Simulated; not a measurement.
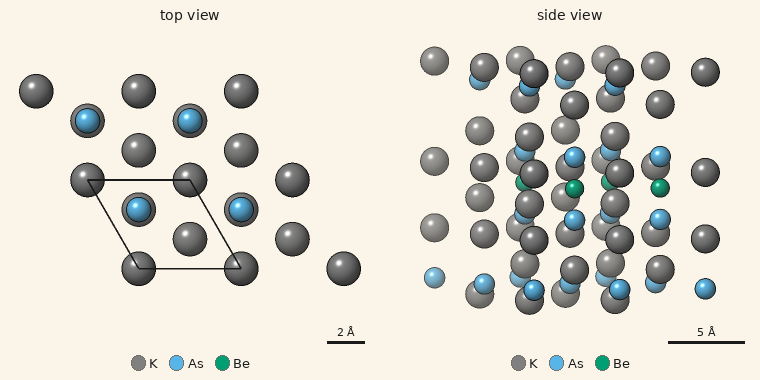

K4BeAs2(001) (R-3m bulk, 13 atomic planes (those closer than 0.6 Å count as one), 15 Å, K-terminated, slab composition K8As4Be), seen from above and from the side.

These are results of DFT PBE, scalar-relativistic, plane waves, PAW, not measurements. Cutoff 420 eV, 12 × 12 k-points, Gaussian smearing 0.05 eV, dipole correction. The slab is a cut without reconstruction beyond its cell, at the source's lattice constants, with its lower half held fixed and the rest relaxed. No spin polarisation. The run couldn't confirm all of its levels under its output density. The run warns that the functional's potential is rough in the thin density of the vacuum, where the tip is; weak contrasts and barriers may feel it.

The STM signal is simulated in the Tersoff–Hamann approximation. Bias windows are sharp sums over the levels of the k mesh.

```
CELL_PARAMETERS angstrom
5.68070 0.00000 0.00000
-2.84035 4.91963 0.00000
0.00000 0.00000 31.99066
ATOMIC_POSITIONS crystal
K 0.33333 0.66667 0.26570
As 0.00000 0.00000 0.29557
K 0.66667 0.33333 0.33198
K 0.00000 0.00000 0.39919
As 0.66667 0.33333 0.43560
K 0.33333 0.66667 0.46547
Be 0.66667 0.33333 0.50080
K 0.00000 0.00000 0.53690
As 0.66667 0.33333 0.56591
K 0.33333 0.66667 0.60402
K 0.66667 0.33333 0.67405
As 0.33333 0.66667 0.70996
K 0.00000 0.00000 0.74458
```

Question: What does a constant-current image at a set point of 5.8 × 10⁻⁶ e/Å³ show at −2.00 V?

Answer: The brightest spots lie over the As atoms 1.1 Å below the top plane; the darkest points are over the sites above the K atoms 2.3 Å below the top plane. The corrugation is 24 pm at a mean tip height of 5.0 Å.

The computed image, with the atoms seen from above drawn over one corner (deeper ones smaller):

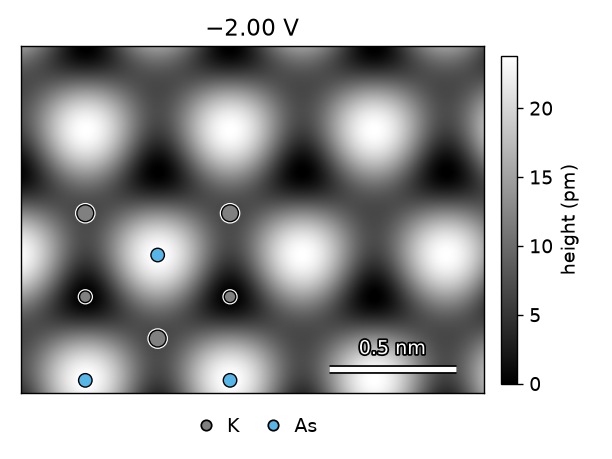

Timing: of two timed runs behind this (inputs of 13 atoms), the shorter needed 2.2 min of wall time and the longer 2.4 min, on 2 threads of Arm Neoverse V1. Among them: PBE relaxation, 2.2 min. Launch command: `dft run input.yaml --threads 2 --pin off --max-ram 4423MiB --backend cpu --events-out ev --progress --plain --runs-dir out`. The hosts were shared with other jobs. The program was a development build.
